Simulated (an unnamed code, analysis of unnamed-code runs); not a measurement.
# Zn_B in BP (F-43m), charge −1, part 2 of 2

One charge state (−1) of a substitutional impurity in BP (F-43m), run in a cell of 64 host atoms with 1 B taken out and 1 Zn put in.

unnamed code; plane-wave PAW DFT, LDA; relaxation and single points of a defect supercell at fixed charge in a uniform background.

So far: Set-up; Geometry, LDA.

**3. Levels and charges at this geometry**

Level of this step: plane-wave PAW DFT, LDA; single point of a charged defect supercell on the structure relaxed with LDA (unnamed code).

The relaxed structure is kept and the sampling changed to a 2×2×2 shifted mesh. This run also reports how far each state near the gap is spread.

The sampling is now a 2×2×2 shifted mesh.

File qm1.point/input.yaml:

```yaml
crystal:
  checkpoint: "../qm1.relax_smeared.run"
  host: checkpoint
total_charge: -1
basis:
  ecutwfc: 420
  xc_grid: 2
hamiltonian:
  xc: lda
kpoints:
  mp_grid: { grid: [2, 2, 2], shift: [0.5, 0.5, 0.5] }
scf:
  occupations: { method: fermi_dirac, width: 0.01 }
  max_iter: 80
output:
  forces: true
  eigenvalues: true
  charged_corrections:
    epsilon: 9.3
    static_epsilon: 9.45
    defect_position: [0.5, 0.5, 0.5]
  eigenstates: { localisation: true }
  populations: true
  band_densities: [{ bands: [v1, v1] }, { bands: [c1, c1] }]
  write_density: true
  write_potential: true
  volumetric_format: npy
  elf: true
checkpoint:
  write: "../qm1.point.run"
  compress: false
  write_wavefunctions: false
  write_every: 100000
```

Launch:

```console
> dft run input.yaml --threads 4 --pin off --max-ram 8478MiB --backend cpu --events-out ev --progress --plain --runs-dir out
```

Numbers of over 12 decimals in the logs are rounded to 6 here.

What it wrote:

```text
[...]
crystal.checkpoint: the structure is that of <dir>, a `relax` run, at its step 5: its result, under lda at a charge of -1 e; 64 atoms read, 0 with a starting moment; no density is read with it (checkpoint.read); crystal.structure_sha256 for this input is
[...]
Crystal: 64 atoms, lattice volume = 724.303 Å³
Basis set: ecut = 420 eV, 14147 PW (Γ), exchange–correlation on 128×128×128 points (8 copies of the dense FFT grid, shifted against one another)
Bands: 197, of which v1, the nominal top of the filled ones, is band 133 counted from 1 (132 counted from 0)
Symmetry: 1 space group operations
[...]
k-points: 4 of 8 (time reversal used)
[...]
SCF iter   1: F=—  HF=-31136.295791 eV  |F-HF|=—  |Δ(HF+E_count)|=         —  Δρ=7.63e-3  dr2=3.67e-1  ethr=1.77e-3  ⟨swp⟩=8.0  Hψ=3944  notcnv=0  defer=86
[...]
SCF iter   8: F=-31136.192359 eV  HF=-31136.192359 eV  |F-HF|=1.17e-8  |Δ(HF+E_count)|=   8.28e-8  Δρ=1.76e-6  dr2=2.53e-8  ethr=3.76e-11  ⟨swp⟩=18.0  Hψ=7183  notcnv=0
SCF 1 converged in 8 iterations: F = -31136.192359 eV  dr2 = 2.53e-8
[...]
SCF converged after 8 iterations
Free energy (F): -31136.192359 eV
[...]
Internal energy: -31136.192359 eV  (E = F + TS)
E sigma→0 (E₀):  -31136.192359 eV
Fermi energy:    10.415439 eV
[...]
--- Forces (eV/Å), atoms counted from 1 ---
  atom   1  B     -0.00135900    -0.00080070    -0.00068720
  atom   2  B      0.00845463     0.02197461    -0.02072461
  [... 5 atoms left out ...]
  atom   8  P      0.10338176     0.10566894    -0.10524520
  [... 22 atoms left out ...]
  atom  31  P      0.11106413    -0.10988486     0.10624998
  [... 14 atoms left out ...]
  atom  46  P     -0.10633701    -0.10711061    -0.10887290
  [... 3 atoms left out ...]
  atom  50  B     -0.05086869     0.02275560     0.02525658
  atom  51  B     -0.01818281     0.02389569     0.04989455
  [... 1 atom left out ...]
  atom  53  P     -0.10970152     0.10554220     0.10666657
  [... 3 atoms left out ...]
  atom  57  Zn    -0.00119390     0.00055229     0.00132756
  atom  58  B      0.05145998    -0.02580928     0.02264137
  atom  59  B     -0.02149726    -0.02463784    -0.04841579
  atom  60  B     -0.02296041     0.05073198     0.02214493
  [... 4 atoms left out ...]
  max |Σ_I F_I| component: 2.15e-6 eV/Å
--- Charged-cell corrections in eV (Makov–Payne, q = -1.000 e, ε = 9.300 of the electrons, 9.450 with the ions) ---
[...]
E_corr1          = +0.244589  (monopole, q²α_M/2εL)
  F Makov-Payne    = n/a  (the rows are of the electrons' constant alone; dft place-levels tells what screens the charge)
[...]
--- Band table (eV) ---
[...]
[... further k-points left out ...]
--- Löwdin populations: 64 sites ---
  site symbol       q [e]
     0      B      3.7164
     1      B      3.7157
  [... 5 atoms left out ...]
     7      P      4.7567
  [... 22 atoms left out ...]
    30      P      4.7566
  [... 14 atoms left out ...]
    45      P      4.7567
  [... 3 atoms left out ...]
    49      B      3.7244
    50      B      3.7244
  [... 1 atom left out ...]
    52      P      4.7566
  [... 3 atoms left out ...]
    56     Zn     10.6719
    57      B      3.7243
    58      B      3.7243
    59      B      3.7244
  [... 4 atoms left out ...]
  spilling = 0.008720 (of n_electrons = 266.000000)
--- Band densities, each state counted as filled ---
  window                                       electrons  max residual (eV)  cut levels
  bands: [v1, v1]                               2.000000             3.1e-9           4
  bands: [c1, c1]                               2.000000             1.9e-4           4
```

Elapsed: 16 s, on 4 threads of Intel Xeon 6975P-C (Granite Rapids), shared host; peak memory 2.8 GiB; 62 s of CPU time.

Reading the cycles: dr2 is the Hartree energy of the density residual (eV), the measure of convergence; HF is the Harris–Foulkes estimate of the energy, which meets the free energy F at convergence.

Under LDA at a 2×2×2 shifted mesh the largest force component on this structure is 0.11 eV/Å, so it isn't at rest in these settings.

From eigenstates.tsv, first k-point; energies on the run's zero. The participation number counts the atoms that a state is spread over, of 64; bands count from 0.

```
spin  band  energy (eV)  occupation  participation  largest share on  share
both   127        8.410        2.00           54.8                B9   0.02
both   128        8.825        2.00           48.1               P31   0.05
both   129        8.825        2.00           48.1               P46   0.05
both   130        8.844        2.00           11.4                P8   0.23
both   131        9.608        2.00           21.0               P53   0.14
both   132        9.609        2.00           21.0               P46   0.13
both   133       11.223        0.00           59.6                B3   0.03
both   134       11.223        0.00           59.6                B4   0.02
both   135       11.246        0.00           61.0               P64   0.03
both   136       11.768        0.00           61.5               P62   0.02
both   137       11.768        0.00           61.5               P61   0.02
```

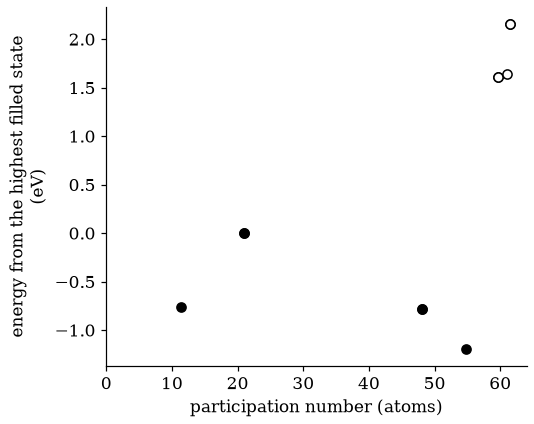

States next to the filling edge at the first k-point: energy against spread. Filled marks are occupied, open marks empty.

Under LDA at the first k-point of a 2×2×2 shifted mesh, the highest filled state is spread over 21 of 64 atoms, and the lowest empty one, 1.61 eV above it, is spread over 60 of 64 atoms.

Valence electrons by atom (Löwdin), nearest atoms first, with the excess over far atoms of the same element, which can also hold differences between inequivalent host sites (the log counts sites from 0):

```
atom  distance from the centre (Å)  electrons  excess
Zn57                          0.01     10.672       -
 P53                          2.15      4.757   0.528
 P31                          2.15      4.757   0.528
 P46                          2.15      4.757   0.528
  P8                          2.16      4.757   0.528
 B60                          3.22      3.724  -0.001
 B59                          3.22      3.724  -0.001
 B58                          3.22      3.724  -0.001
```

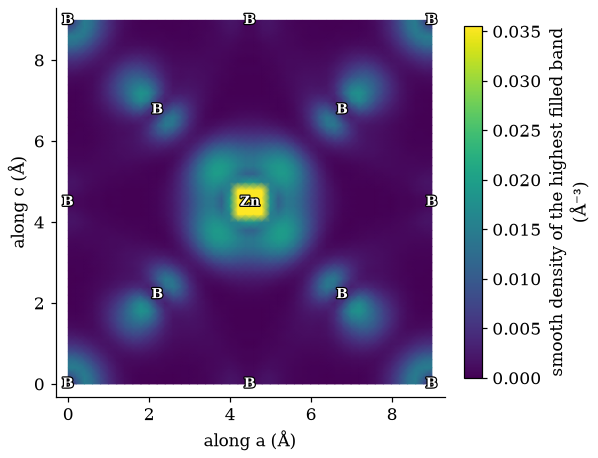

Smooth density of the highest filled band in the ac plane at fractional y = 0.500, through the centre, with atoms of B and Zn within 0.45 Å of it.

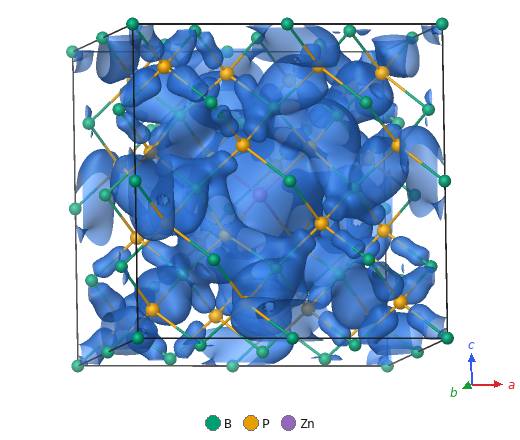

Surface of smooth density of the highest filled band = 0.0033 Å⁻³, which holds about 70 % of the integral of its size. Bonds to atoms that aren't drawn are left out.

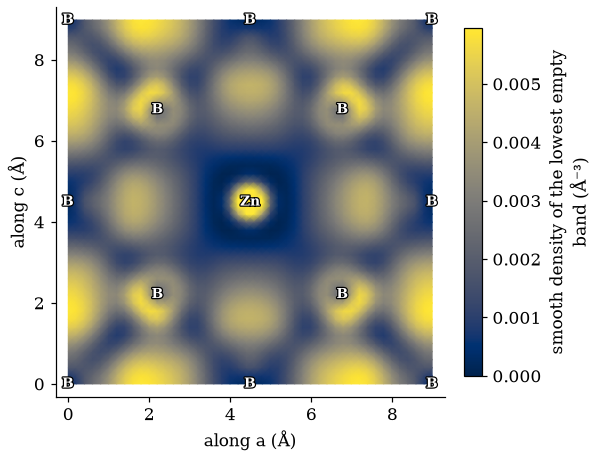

Smooth density of the lowest empty band in the ac plane at fractional y = 0.500, through the centre, with atoms of B and Zn within 0.45 Å of it.

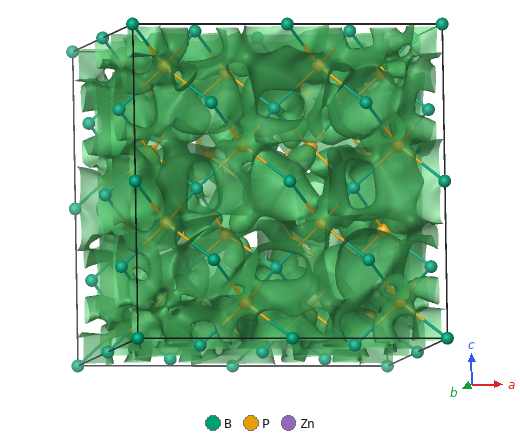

Surface of smooth density of the lowest empty band = 0.0025 Å⁻³, which holds about 70 % of the integral of its size. Bonds to atoms that aren't drawn are left out.

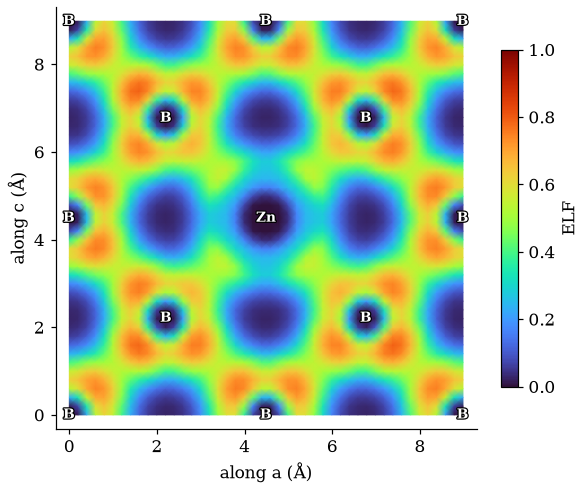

ELF in the ac plane at fractional y = 0.500, through the centre, with atoms of B and Zn within 0.45 Å of it. It is the smooth field of the valence electrons, not physical close to the nuclei.

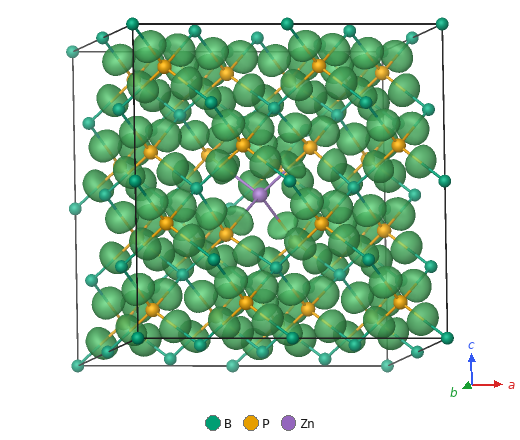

Surface of ELF = 0.85. Bonds to atoms that aren't drawn are left out.

From the caveats of place-levels on the LDA run of this state at a 2×2×2 shifted mesh, each cut to its opening words:

- charge −1: it parts from the run at its places by a charge that spreads by about 2.4 Å along one vector (1.6 Å or more is wide), by its potential at epsilon 9.3, taken [...]
- charge −1: its alignment with the host at atomic sites is doubtful: the mean over the far sites moves by -0.1047 eV from their farther parts to their nearer, more than [...]

**4. Outcome**

```
charge                                                                 : −1
total moment                                                           : none, the run has no spin polarisation
energy gained in the first finished relaxation of this state as set up : 4.41 eV, from the randomly displaced start
largest displacement from the ideal sites                              : 0.21 Å
neighbours of Zn57                                                     : P 2.15, P 2.15, P 2.15, P 2.15, B 3.23, B 3.23, B 3.23, B 3.23, B 3.23, B 3.23, B 3.23, B 3.23, B 3.23, B 3.23 Å
move of Zn57 off its site                                              : 0.00 Å
highest filled state at the first k-point                              : spread over 21 of 64 atoms
lowest empty state at the first k-point                                : 1.61 eV above it, spread over 60 of 64 atoms
```

What this shows: At charge −1 the cell relaxes by 4.41 eV from its start (a figure that depends in part on that start) in its first finished relaxation; after the last one (LDA) atoms stand up to 0.21 Å from the ideal sites; at the first k-point the highest filled state is spread over 21 of 64 atoms and the lowest empty one lies 1.61 eV above it. place-levels (LDA) holds charge −1 at 0 μB (lowest) and 2 μB (1.61 eV over the lowest), and puts (0/−1) at 0.15 eV above the valence top, with a gap of 1.14 eV. The energy fell by 4.406 eV from the randomly displaced start; against the sites as typed, P31 ends farthest off, by 0.21 Å, once the mean shift is taken out. Against a neutral run at the same places, place-levels reads the difference in charge as wide (2.42 Å where it is widest against the cell, wide from 1.56 Å); the carrier so read can be that of either run. Limits: the images are only 9.0 Å apart; LDA makes the gap too small and tends to spread out bound carriers; force components of up to 0.11 eV/Å remain in a run at the final settings.

[Logs are printed without paths, hosts, clocks, repeated set-up lines and the standing remarks that a program may print on its own settings, such as how far it seeks lower states.]

[Hosts, paths, dates, database ids (printed as entryN), source tags and the programs' standing remarks are cut or masked in the printed files.]

[A defect's name tells the site on which it was built; relaxed atoms can leave that site.]

[For some hosts the program warned that the k-mesh of the response run may be too coarse for force constants and the static dielectric constant; such warnings are not shown here.]
